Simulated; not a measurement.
# Counting the atoms in a cell of LuBi₂ClO₄

LuBi₂ClO₄ in the tetragonal space group P4/mmm; a = 3.827 Å and c = 8.979 Å. This is the relaxed structure, by HSE06.

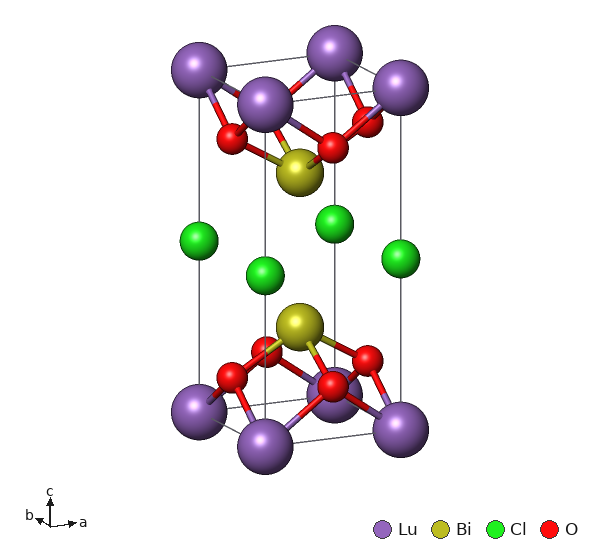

The picture shows more atoms than one cell owns: a corner is shared by eight cells, an edge by four and a face by two. That gives:

| element | place | drawn | share of each | atoms |
| --- | --- | --- | --- | --- |
| Lu | at a corner | 8 | 1/8 | 1 |
| Bi | inside | 2 | 1 | 2 |
| Cl | on an edge | 4 | 1/4 | 1 |
| O | on a face | 8 | 1/2 | 4 |

So the cell holds 1 Lu, 2 Bi, 1 Cl and 4 O, which is one formula unit of LuBi₂ClO₄.

Its volume is 131.51 Å³ and the atoms in it weigh 692.37 u, so the density is 692.37 × 1.6605 / 131.51 = 8.74 g/cm³.

Measured cost: 1.8 min on 1 × NVIDIA GB200 with 16 threads of Arm Neoverse V2, shared host (cell relaxation, HSE06, LuBi2ClO4, 8 atoms, k-mesh 6×6×4, cutoff 420 eV).
